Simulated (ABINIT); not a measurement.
# Band structures of BeS and BeSe

BeS and BeSe in one structure type (F4̄3m), both from a PBE calculation by ABINIT. They differ in one element alone, S and Se, which stand in one column of the periodic table. Each panel has its zero at its own valence-band top.

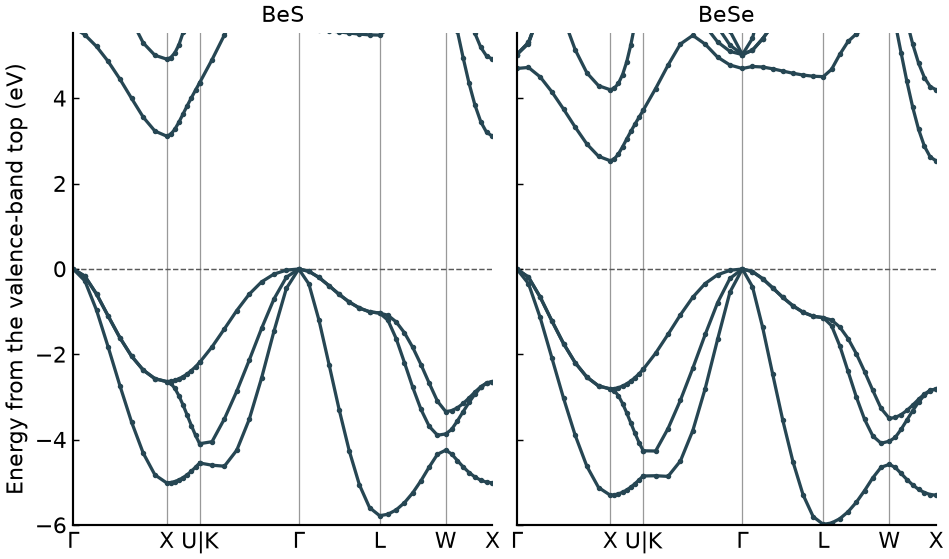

| compound | a (Å) | gap on the path (eV) | kind | valence top | conduction bottom |
| --- | --- | --- | --- | --- | --- |
| BeS | 4.85 | 3.11 | indirect | Γ | X |
| BeSe | 5.07 | 2.54 | indirect | Γ | X |

From BeS to BeSe the gap falls, from 3.11 to 2.54 eV. Both gaps are indirect on this path. Spin–orbit coupling is left out, which matters most for the heaviest of them.

Measured cost of this study's runs, whether or not they are used above (ABINIT, PBE, 2 atoms), on shared hosts:

| run | formula | k-mesh | cutoff | hardware | wall time |
| --- | --- | --- | --- | --- | --- |
| SCF | BeS | 8×8×8 | 38 Ha | 4 MPI ranks of Arm Neoverse V2 | 5.2 s |
| bands | BeS | – | 38 Ha | 4 MPI ranks of Arm Neoverse V2 | 4.8 s |
| SCF | BeSe | 8×8×8 | 39 Ha | 1 thread of Arm Neoverse V1 | 36 s |
| bands | BeSe | – | 39 Ha | 1 thread of Arm Neoverse V1 | 30 s |

Each time is that of one step. Some steps read the files of earlier runs, which need not all be listed here.
